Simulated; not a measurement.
## Geometry relaxation of InSb (part 1 of 2)

InSb (F-43m, 2 atoms in the cell), computed with DFT PBEsol, scalar-relativistic, plane waves, PAW, no spin polarisation.

The structure derives from an entry of the Crystallography Open Database. It belongs to a series of runs on one base structure; here: relaxed at 4 GPa. Figures and captions count atoms from 1; the log counts them from 0 in places.

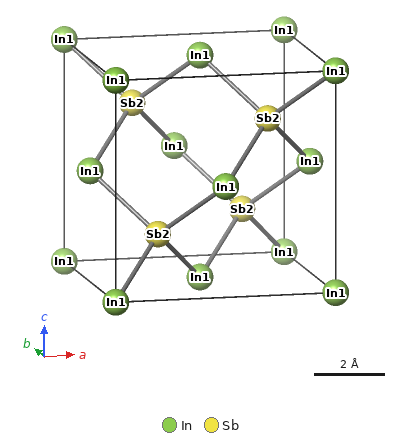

Figure 1. The input geometry (ball-and-stick view of the cell 4 times as large as that of the calculation, set on its symmetry axes, seen slightly off an axis; atoms are numbered from 1 in the order of the input). Near neighbours in the crystal (not all of them lie inside the picture): In has 4 Sb at 2.82 Å; Sb has 4 In at 2.82 Å.

Input
```yaml
crystal:
  lattice:
    - [0.0, 3.2599290654, 3.2599290654]
    - [3.2599290654, 0.0, 3.2599290654]
    - [3.2599290654, 3.2599290654, 0.0]
  atoms:
    - { symbol: In, position: [0.0, 0.0, 0.0] }
    - { symbol: Sb, position: [0.75, 0.75, 0.75] }
basis:
  ecutwfc: 420
kpoints:
  mp_grid: { grid: [12, 12, 12] }
hamiltonian:
  xc: pbesol
scf:
  occupations: { method: fermi_dirac, width: 0.15 }
output:
  forces: true
  stress: true
  eigenvalues: true
  write_density: true
  write_potential: true
  elf: true
  volumetric_format: npy
relax:
  adjacent_minimum: "off"
  f_tol: 0.001
  max_steps: 60
  cell: { stress_tol: 0.02, p_target: 4.0 }
```

Launched with:
```bash
dft run input.yaml --threads 1 --pin off --max-ram 3072MiB --backend cpu --events-out ev --progress --plain --runs-dir out
```

What the program printed
```
Engine: dft, x86_64-unknown-linux-gnu
Pseudopotentials: kind: paw
Pseudopotential: In, paw, valence charge 13, recommended cutoff 420 eV (normal), In.paw
Pseudopotential: Sb, paw, valence charge 15, recommended cutoff 420 eV (normal), Sb.paw
Functional definition: PBEsol
  exchange = pbesol_x
  correlation = pbesol_c
Crystal: 2 atoms, lattice volume = 69.287 Å³
Basis set: ecut = 420 eV, 1363 PW (Γ), exchange–correlation on 64×64×64 points (8 copies of the dense FFT grid, shifted against one another)
Bands: 18, of which v1, the nominal top of the filled ones, is band 14 counted from 1 (13 counted from 0)
Symmetry: 24 space group operations
Space group: F-43m (ITA 216), of the structure as read, at distance tolerance 4.1e-5 Å
k-points: 72 of 1728 (time reversal used)
Non-local potential: In, projectors of the file, l = 0: 2, l = 1: 2, l = 2: 2, l = 3: 2
Non-local potential: Sb, projectors of the file, l = 0: 2, l = 1: 2, l = 2: 2, l = 3: 2
PAW form: soft (Blöchl's): semilocal exchange-correlation on the pseudo side does not see the compensation charge
PAW frozen core: In, regenerated for the run's functional, and the local potential with it (the file was generated under x = pbe(κ = 0.804, μ = 0.2195149727645171), c = pbe(β = 0.06672455060314922))
PAW frozen core: Sb, regenerated for the run's functional, and the local potential with it (the file was generated under x = pbe(κ = 0.804, μ = 0.2195149727645171), c = pbe(β = 0.06672455060314922))
PAW one-centre angular grid: In, 590 points (default); XC on 64 Gauss nodes
PAW one-centre angular grid: Sb, 590 points (default); XC on 64 Gauss nodes
Initial density: superposition of atomic densities (neutral atoms: chi_scale 0, normalization atom), corrected by the library's trained network
Initial wavefunctions: pseudopotential atomic-orbital guess
Functional: x = pbesol(κ = 0.804, μ = 0.12345679012345678), c = pbesol(β = 0.046)
SCF iter   1: F=—  HF=-11933.657699 eV  |F-HF|=—  |Δ(HF+E_count)|=         —  Δρ=3.48e-3  dr2=1.35e-2  ethr=1.77e-3  ⟨swp⟩=5.6  Hψ=6548  notcnv=0
preconditioner: auto → none  [insulator: Δε(μ)=0.416 eV  Ē_g=13.865 eV  σ=0.150 eV  W_gap=0.60  n_scr=14 (ndim 8)  ℏωp=18.9 eV  f_vac=0.116  D(μ)=0.07/eV (n_scr^D=0)  ε∞_Penn≈2.9]
SCF iter   2: F=—  HF=-11933.651652 eV  |F-HF|=—  |Δ(HF+E_count)|=   6.05e-3  Δρ=1.32e-3  dr2=9.46e-4  ethr=4.83e-5  ⟨swp⟩=2.1  Hψ=2220  notcnv=0
SCF iter   3: F=—  HF=-11933.651828 eV  |F-HF|=—  |Δ(HF+E_count)|=   1.76e-4  Δρ=4.51e-4  dr2=1.40e-4  ethr=3.38e-6  ⟨swp⟩=2.0  Hψ=1947  notcnv=0
SCF iter   4: F=—  HF=-11933.651862 eV  |F-HF|=—  |Δ(HF+E_count)|=   3.40e-5  Δρ=1.82e-4  dr2=1.69e-5  ethr=5.00e-7  ⟨swp⟩=2.0  Hψ=1948  notcnv=0
SCF iter   5: F=—  HF=-11933.651888 eV  |F-HF|=—  |Δ(HF+E_count)|=   2.66e-5  Δρ=3.20e-5  dr2=4.91e-7  ethr=6.05e-8  ⟨swp⟩=2.9  Hψ=2013  notcnv=0
SCF iter   6: F=-11933.651888 eV  HF=-11933.651888 eV  |F-HF|=1.98e-8  |Δ(HF+E_count)|=   7.22e-8  Δρ=8.13e-6  dr2=3.36e-8  ethr=3.57e-10  ⟨swp⟩=11.3  Hψ=10066  notcnv=0
SCF 1 converged in 6 iterations: F = -11933.651888 eV  dr2 = 3.36e-8
  greatest PAW one-centre occupation: 0.996 electrons in one spin orbital (limit 2), on the Sb atom at site 1 (counted from 0), in its partial waves of l = 2
relax step   1: F+E_penalty+E_count = -11933.65188809 eV  Δ(F+E_penalty+E_count) = +0.000e0 eV  max|allowed force component| = 1.619e-16 eV/Å  Δτ_max = 0.0000 Å  P = +0.009 GPa  Ω = 69.287 Å³  (6 SCF iters, dr2 threshold 1.00e-7 eV, accepted)
Crystal: 2 atoms, lattice volume = 59.872 Å³
Basis set: ecut = 420 eV, 1211 PW (Γ), exchange–correlation on 64×64×64 points (8 copies of the dense FFT grid, shifted against one another)
Initial density: handed on by an earlier stage of this run
Initial wavefunctions: those handed on with the density
iter 1 solved again at ethr=3.70e-5 eV; its pass at ethr=3.10e-3 eV (dr2=1.04e-2 eV) is discarded
SCF iter   1: F=—  HF=-11933.427746 eV  |F-HF|=—  |Δ(HF+E_count)|=         —  Δρ=4.03e-3  dr2=1.05e-2  ethr=3.70e-5  ⟨swp⟩=2.4  Hψ=8771  notcnv=0
preconditioner: auto → none  [insulator: Δε(μ)=0.478 eV  Ē_g=14.506 eV  σ=0.150 eV  W_gap=0.62  n_scr=14 (ndim 8)  ℏωp=20.4 eV  f_vac=0.031  D(μ)=0.03/eV (n_scr^D=0)  ε∞_Penn≈3.0]
SCF iter   2: F=—  HF=-11933.427302 eV  |F-HF|=—  |Δ(HF+E_count)|=   4.44e-4  Δρ=1.90e-3  dr2=1.91e-3  ethr=3.70e-5  ⟨swp⟩=1.0  Hψ=1304  notcnv=0
SCF iter   3: F=—  HF=-11933.427731 eV  |F-HF|=—  |Δ(HF+E_count)|=   4.29e-4  Δρ=4.38e-4  dr2=1.34e-4  ethr=6.84e-6  ⟨swp⟩=2.4  Hψ=1849  notcnv=0
SCF iter   4: F=—  HF=-11933.427705 eV  |F-HF|=—  |Δ(HF+E_count)|=   2.60e-5  Δρ=1.39e-4  dr2=6.87e-6  ethr=4.79e-7  ⟨swp⟩=2.2  Hψ=2120  notcnv=0
SCF iter   5: F=—  HF=-11933.427708 eV  |F-HF|=—  |Δ(HF+E_count)|=   2.73e-6  Δρ=2.09e-5  dr2=2.91e-7  ethr=2.45e-8  ⟨swp⟩=2.0  Hψ=1975  notcnv=0
SCF iter   6: F=-11933.427708 eV  HF=-11933.427708 eV  |F-HF|=2.76e-9  |Δ(HF+E_count)|=   6.17e-8  Δρ=2.86e-6  dr2=6.50e-9  ethr=7.14e-10  ⟨swp⟩=10.7  Hψ=10237  notcnv=0
SCF 2 converged in 6 iterations: F = -11933.427708 eV  dr2 = 6.50e-9
relax step   2: F+E_penalty+E_count = -11933.42770762 eV  Δ(F+E_penalty+E_count) = +2.242e-1 eV  max|allowed force component| = 5.089e-17 eV/Å  Δτ_max = 0.0000 Å  P = +8.854 GPa  Ω = 59.872 Å³  energy of the carried Pulay correction = +1.905e-3 eV  (6 SCF iters, dr2 threshold 2.00e-7 eV, accepted)
Crystal: 2 atoms, lattice volume = 64.697 Å³
Basis set: ecut = 420 eV, 1243 PW (Γ), exchange–correlation on 64×64×64 points (8 copies of the dense FFT grid, shifted against one another)
iter 1 solved again at ethr=1.27e-5 eV; its pass at ethr=3.10e-3 eV (dr2=3.55e-3 eV) is discarded
SCF iter   1: F=—  HF=-11933.605920 eV  |F-HF|=—  |Δ(HF+E_count)|=         —  Δρ=2.17e-3  dr2=3.44e-3  ethr=1.27e-5  ⟨swp⟩=2.0  Hψ=8663  notcnv=0
preconditioner: auto → none  [insulator: Δε(μ)=0.544 eV  Ē_g=14.182 eV  σ=0.150 eV  W_gap=0.72  n_scr=14 (ndim 8)  ℏωp=19.6 eV  f_vac=0.097  D(μ)=0.05/eV (n_scr^D=0)  ε∞_Penn≈2.9]
SCF iter   2: F=—  HF=-11933.606186 eV  |F-HF|=—  |Δ(HF+E_count)|=   2.66e-4  Δρ=1.05e-3  dr2=6.72e-4  ethr=1.23e-5  ⟨swp⟩=2.0  Hψ=1641  notcnv=0
SCF iter   3: F=—  HF=-11933.606446 eV  |F-HF|=—  |Δ(HF+E_count)|=   2.60e-4  Δρ=3.06e-4  dr2=9.39e-5  ethr=2.40e-6  ⟨swp⟩=3.0  Hψ=2465  notcnv=0
SCF iter   4: F=—  HF=-11933.606422 eV  |F-HF|=—  |Δ(HF+E_count)|=   2.36e-5  Δρ=7.07e-5  dr2=1.98e-6  ethr=3.35e-7  ⟨swp⟩=2.0  Hψ=1945  notcnv=0
SCF iter   5: F=-11933.606424 eV  HF=-11933.606424 eV  |F-HF|=3.89e-8  |Δ(HF+E_count)|=   1.46e-6  Δρ=1.44e-5  dr2=8.70e-8  ethr=7.14e-10  ⟨swp⟩=11.8  Hψ=11317  notcnv=0
SCF 3 converged in 5 iterations: F = -11933.606424 eV  dr2 = 8.70e-8
  Residual-converged pass: ⟨swp⟩=1.0  Hψ=1586  notcnv=0  max |occ|·‖R‖ = 7.0e-9 eV (tolerance 1.0e-8 eV)  dr2=8.70e-8  dr2_onsite=3.09e-8  max |Δocc| = 8.0e-10
relax step   3: F+E_penalty+E_count = -11933.60642350 eV  Δ(F+E_penalty+E_count) = -1.787e-1 eV  max|allowed force component| = 8.327e-17 eV/Å  Δτ_max = 0.0000 Å  P = +3.451 GPa  Ω = 64.697 Å³  energy of the carried Pulay correction = +8.953e-4 eV  (5 SCF iters, dr2 threshold 2.00e-7 eV, accepted)
Crystal: 2 atoms, lattice volume = 64.172 Å³
iter 1 solved again at ethr=2.98e-7 eV; its pass at ethr=3.10e-3 eV (dr2=8.33e-5 eV) is discarded
SCF iter   1: F=—  HF=-11933.594418 eV  |F-HF|=—  |Δ(HF+E_count)|=         —  Δρ=2.20e-4  dr2=3.43e-5  ethr=2.98e-7  ⟨swp⟩=3.0  Hψ=7942  notcnv=0
preconditioner: auto → none  [insulator: Δε(μ)=0.515 eV  Ē_g=14.203 eV  σ=0.150 eV  W_gap=0.69  n_scr=14 (ndim 8)  ℏωp=19.7 eV  f_vac=0.071  D(μ)=0.04/eV (n_scr^D=0)  ε∞_Penn≈2.9]
SCF iter   2: F=—  HF=-11933.594419 eV  |F-HF|=—  |Δ(HF+E_count)|=   6.74e-7  Δρ=1.05e-4  dr2=6.61e-6  ethr=1.22e-7  ⟨swp⟩=1.0  Hψ=1297  notcnv=0
SCF iter   3: F=—  HF=-11933.594420 eV  |F-HF|=—  |Δ(HF+E_count)|=   1.77e-6  Δρ=2.46e-5  dr2=4.96e-7  ethr=2.36e-8  ⟨swp⟩=3.0  Hψ=2352  notcnv=0
SCF iter   4: F=-11933.594420 eV  HF=-11933.594420 eV  |F-HF|=3.18e-9  |Δ(HF+E_count)|=   1.15e-7  Δρ=8.31e-6  dr2=2.81e-8  ethr=7.14e-10  ⟨swp⟩=11.2  Hψ=10473  notcnv=0
SCF 4 converged in 4 iterations: F = -11933.594420 eV  dr2 = 2.81e-8
  Residual-converged pass: ⟨swp⟩=1.0  Hψ=1585  notcnv=0  max |occ|·‖R‖ = 7.0e-9 eV (tolerance 1.0e-8 eV)  dr2=2.81e-8  dr2_onsite=2.30e-9  max |Δocc| = 2.6e-10
relax step   4: F+E_penalty+E_count = -11933.59442025 eV  Δ(F+E_penalty+E_count) = +1.200e-2 eV  max|allowed force component| = 7.055e-17 eV/Å  Δτ_max = 0.0000 Å  P = +3.938 GPa  Ω = 64.172 Å³  energy of the carried Pulay correction = +1.002e-3 eV  (4 SCF iters, dr2 threshold 2.00e-7 eV, accepted)
Crystal: 2 atoms, lattice volume = 64.109 Å³
iter 1 solved again at ethr=4.29e-9 eV; its pass at ethr=3.10e-3 eV (dr2=1.20e-6 eV) is discarded
SCF iter   1: F=—  HF=-11933.592862 eV  |F-HF|=—  |Δ(HF+E_count)|=         —  Δρ=2.99e-5  dr2=5.36e-7  ethr=4.29e-9  ⟨swp⟩=3.0  Hψ=7911  notcnv=0
preconditioner: auto → none  [insulator: Δε(μ)=0.511 eV  Ē_g=14.208 eV  σ=0.150 eV  W_gap=0.69  n_scr=14 (ndim 8)  ℏωp=19.7 eV  f_vac=0.075  D(μ)=0.04/eV (n_scr^D=0)  ε∞_Penn≈2.9]
SCF iter   2: F=—  HF=-11933.592863 eV  |F-HF|=—  |Δ(HF+E_count)|=   7.98e-7  Δρ=1.51e-5  dr2=1.24e-7  ethr=1.91e-9  ⟨swp⟩=1.0  Hψ=1297  notcnv=0
SCF iter   3: F=-11933.592863 eV  HF=-11933.592863 eV  |F-HF|=5.67e-9  |Δ(HF+E_count)|=   6.85e-8  Δρ=2.74e-6  dr2=6.94e-9  ethr=3.44e-11  ⟨swp⟩=7.1  Hψ=8259  notcnv=0
SCF 5 converged in 3 iterations: F = -11933.592863 eV  dr2 = 6.94e-9
relax step   5: F+E_penalty+E_count = -11933.59286324 eV  Δ(F+E_penalty+E_count) = +1.557e-3 eV  max|allowed force component| = 4.048e-17 eV/Å  Δτ_max = 0.0000 Å  P = +3.998 GPa  Ω = 64.109 Å³  energy of the carried Pulay correction = +1.015e-3 eV  (3 SCF iters, dr2 threshold 9.65e-9 eV, accepted)
Initial wavefunctions: pseudopotential atomic-orbital guess (no wavefunctions were taken with the density)
iter 1 solved again at ethr=8.59e-7 eV; its pass at ethr=3.10e-3 eV (dr2=2.40e-4 eV) is discarded
SCF iter   1: F=—  HF=-11933.591778 eV  |F-HF|=—  |Δ(HF+E_count)|=         —  Δρ=1.00e-4  dr2=1.05e-6  ethr=8.59e-7  ⟨swp⟩=3.0  Hψ=9947  notcnv=0
preconditioner: auto → none  [insulator: Δε(μ)=0.510 eV  Ē_g=14.209 eV  σ=0.150 eV  W_gap=0.69  n_scr=14 (ndim 8)  ℏωp=19.7 eV  f_vac=0.075  D(μ)=0.04/eV (n_scr^D=0)  ε∞_Penn≈2.9]
SCF iter   2: F=—  HF=-11933.591779 eV  |F-HF|=—  |Δ(HF+E_count)|=   1.00e-6  Δρ=4.68e-5  dr2=2.24e-7  ethr=3.75e-9  ⟨swp⟩=2.8  Hψ=2428  notcnv=0
SCF iter   3: F=—  HF=-11933.591779 eV  |F-HF|=—  |Δ(HF+E_count)|=   2.19e-7  Δρ=8.52e-6  dr2=1.26e-8  ethr=7.99e-10  ⟨swp⟩=2.0  Hψ=1585  notcnv=0
SCF iter   4: F=—  HF=-11933.591779 eV  |F-HF|=—  |Δ(HF+E_count)|=   5.06e-9  Δρ=1.41e-6  dr2=8.80e-10  ethr=4.49e-11  ⟨swp⟩=2.0  Hψ=1949  notcnv=0
SCF iter   5: F=—  HF=-11933.591779 eV  |F-HF|=—  |Δ(HF+E_count)|=  1.09e-11  Δρ=4.44e-7  dr2=1.04e-10  ethr=3.14e-12  ⟨swp⟩=2.0  Hψ=1977  notcnv=0
SCF iter   6: F=-11933.591779 eV  HF=-11933.591779 eV  |F-HF|=5.46e-12  |Δ(HF+E_count)|=  1.27e-11  Δρ=8.81e-8  dr2=1.59e-12  ethr=1.00e-12  ⟨swp⟩=4.8  Hψ=6436  notcnv=0
SCF 6 converged in 6 iterations: F = -11933.591779 eV  dr2 = 1.59e-12
relax step   6: F+E_penalty+E_count = -11933.59177936 eV  Δ(F+E_penalty+E_count) = +1.084e-3 eV  max|allowed force component| = 4.973e-17 eV/Å  Δτ_max = 0.0000 Å  P = +3.999 GPa  Ω = 64.109 Å³  stress off target by 7.29e-4 GPa  SCF on the basis re-selected at this cell (its energy is not comparable with the rows above)  (6 SCF iters)
```

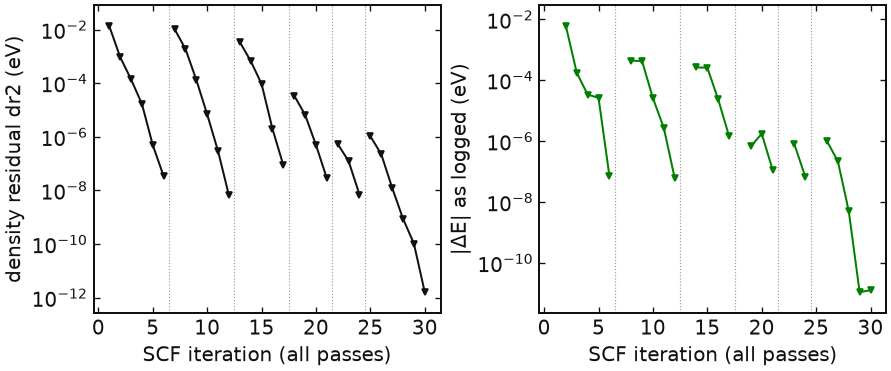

Figure 2. Convergence of the self-consistent field: density residual dr2 and size of the energy change against the SCF iteration. The dotted lines part the SCF passes of the relaxation: geometry steps, rejected trials and re-solves on a re-selected basis. The 6 passes take 3 to 6 iterations each, 30 in all.

The PBEsol cell relaxation behind this (2 atoms in its input) took 3.2 min of wall time on one thread of Intel Xeon at 2.5 GHz (Skylake/Cascade Lake), with a peak memory of 0.45 GiB. The host was shared with other jobs. The program was a development build.
